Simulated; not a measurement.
# ³⁹K MAS NMR of KCHO₂ at two fields

KCHO₂ in the orthorhombic space group Cmcm. The field gradients at the nuclei come from a PBEsol calculation by the program. ³⁹K has spin 3/2. Drawn is its central transition under fast spinning, to second order in the quadrupolar coupling, with 1.2 ppm of broadening; dotted lines mark the isotropic shift.

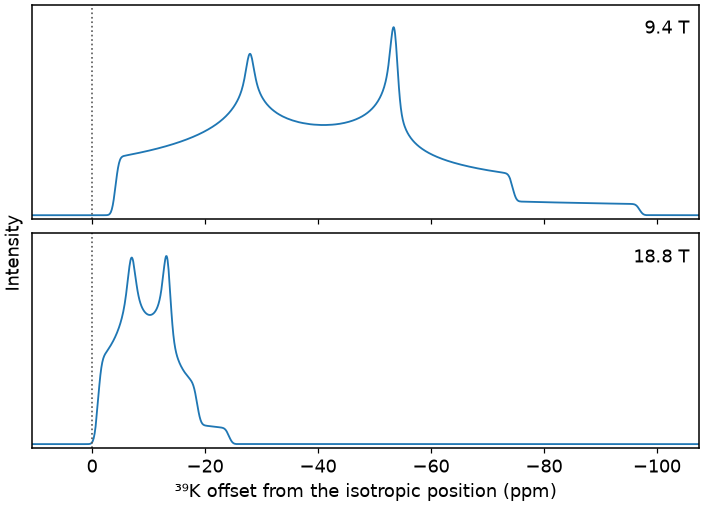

| site | neighbours | atoms in the computed cell | C_Q (MHz) | η |
| --- | --- | --- | --- | --- |
| K | eight O at 2.86 to 3.03 Å | 2 | 0.72 | 0.44 |

The steps and horns of the line aren't separate sites; they belong to crystallites turned differently against the field. The second-order effect pulls the line to the right of its isotropic position, the centre of gravity of K by 40.0 ppm at 9.4 T and by 10.0 ppm at 18.8 T. In ppm it falls with the square of the field, so the line also narrows by the same factor, 4.0. The run says nothing on whether this crystal structure is the stable one.

Measured cost: 5.1 s on 4 threads of Intel Xeon Platinum 8259CL at 2.50GHz (Skylake/Cascade Lake), shared host (SCF and fields at the nuclei, PBEsol, KHCO2, 10 atoms, k-mesh 4×4×3, cutoff 420 eV).
